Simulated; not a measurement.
Consider HfO2 (P4_2/mnm).

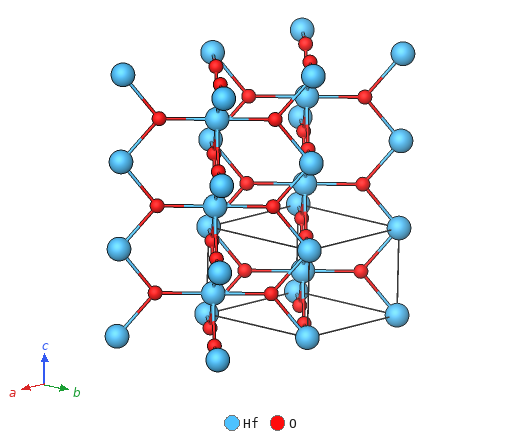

The structure (hafnium blue, oxygen red). 2×1×3 cells are drawn. Some periodic images of atoms are drawn too.

```xyz
6
Lattice="4.8135 0.0000 0.0000 0.0000 4.8135 0.0000 0.0000 0.0000 3.2054" Properties=species:S:1:pos:R:3 pbc="T T T"
Hf    0.0000    0.0000    0.0000
Hf    2.4068    2.4068    1.6027
O     0.9384    3.8751    1.6027
O     1.4683    1.4683    0.0000
O     3.3452    3.3452    0.0000
O     3.8751    0.9384    1.6027
```

The cell and positions are those that the Materials Project relaxed with its own functionals (PBE, PBE+U or r2SCAN), kept fixed. This is not the form that HfO2 usually takes at ambient conditions. Spin-orbit coupling is left out unless a run names it.

Gaps computed with an electronic-structure code without a self-energy: LDA 3.83 eV, r2SCAN 4.59 eV, HSE06 5.70 eV and PBE0 6.46 eV. The mean ε∞ by LDA perturbation theory is 4.83.

Q: What gap should G0W0 on LDA give (4×4×6 mesh, 588 empty bands, screening to 230 eV, PAW set soft_1 files)?

About 5.73 eV: on its mesh the run moves the gap from 3.83 eV by +1.90 eV. Among the scalar-relativistic levels given, HSE06 is nearest (−0.03 eV). One-shot corrections scale roughly with one over ε∞, here 0.21. Bands and cutoff are finite, so the gap is not at the basis limit. The miss can reach some tenths of an eV and take either sign; the mesh is an error of its own. The many-body steps are scalar-relativistic: spin-orbit coupling is not in them.

Wall times in the study that this comes from, which may hold more runs than are used here (HfO2, 6 atoms), all on 1 × NVIDIA H100 80GB HBM3 (shared by up to 6 runs) with 2 threads of AMD EPYC 7R13 (Zen 3), shared host:

| run | level | k-mesh | cutoff | empty bands | screening cutoff | frequencies | runs | wall time |
| --- | --- | --- | --- | --- | --- | --- | --- | --- |
| SCF and bands | LDA | 6×6×8 | 420 eV | – | – | – | 1 | 6.5 s |
| G0W0 | LDA | 4×4×4 to 4×4×6 | 420 eV to 930 eV | 96 to 588 | 69 eV to 230 eV | contour deformation; plasmon pole | 8 | 9.3 to 73 s each |
| SCF and bands | HSE06 | 4×4×4 | 420 eV | – | – | – | 1 | 26 s |
| SCF and bands | r2SCAN | 6×6×8 | 500 eV | – | – | – | 1 | 7.3 s |
| SCF and bands | LDA, spin-orbit | 6×6×8 | 420 eV | – | – | – | 1 | 9.5 s |
| G0W0 | HSE06 | 4×4×6 | 420 eV | 273 | 138 eV | contour deformation | 1 | 62 s |
| SCF and optical response | LDA | 6×6×8 | 420 eV | – | – | – | 1 | 27 s |
| dielectric response | LDA | 4×4×6 | 420 eV | – | – | – | 1 | 25 s |
| SCF and bands | PBE0 | 4×4×4 | 420 eV | – | – | – | 1 | 19 s |
| G0W0 | r2SCAN | 4×4×6 | 500 eV | 273 | 138 eV | contour deformation | 1 | 37 s |

[Paths, hosts, dates, memory and timing lines, banners, echoed tables and standing remarks are left out of the program output.]

[Logs are printed without paths, hosts, clocks, repeated set-up lines and the standing remarks that a program may print on its own settings, such as how far it seeks lower states.]

[Runs of the session that timed out or met a known fault of the program may be left out.]

[Cells called generated may have been cut or substituted from an entry of the Crystallography Open Database or the Materials Project.]

[Hosts, paths, dates, database ids (printed as entryN), source tags and the programs' standing remarks are cut or masked in the printed files.]
